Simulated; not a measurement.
# Which axis? Three views of Cs₂MgCl₄

Cs₂MgCl₄ in the orthorhombic space group Pnma, with a = 9.675 Å, b = 7.381 Å and c = 13.372 Å. The picture shows the structure after relaxing cell and atoms with PBEsol.

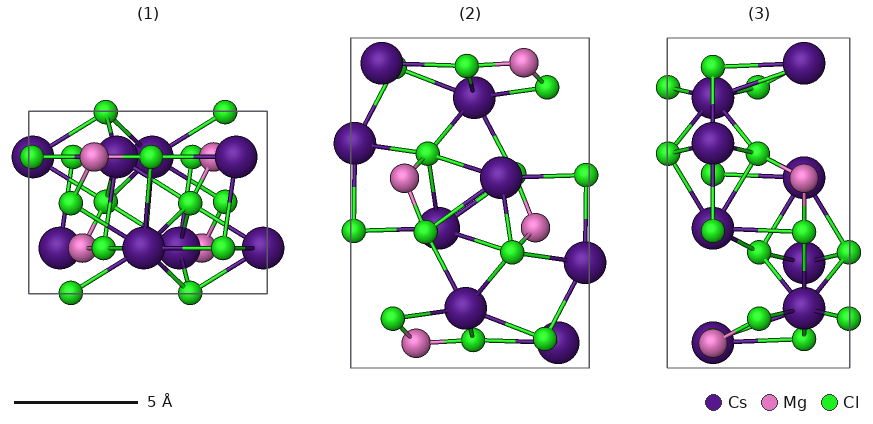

## Exercises

1. Panel (1) looks down which axis?
2. Panel (2) looks down which axis?
3. Panel (3) looks down which axis?

## Answers

1. Down c: its outline is spanned by a and b (9.68 by 7.38 Å), which the scale bar confirms.
2. Down b: its outline is spanned by a and c (9.68 by 13.37 Å), which the scale bar confirms.
3. Down a: its outline is spanned by b and c (7.38 by 13.37 Å), which the scale bar confirms.

The structure is taken as given: this run doesn't tell whether it is the form that the compound takes at room conditions.

The run (cell relaxation, PBEsol, Cs2MgCl4, 28 atoms, k-mesh 3×4×2, cutoff 420 eV) took 3.6 min on 4 threads of Arm Neoverse V2, shared host.
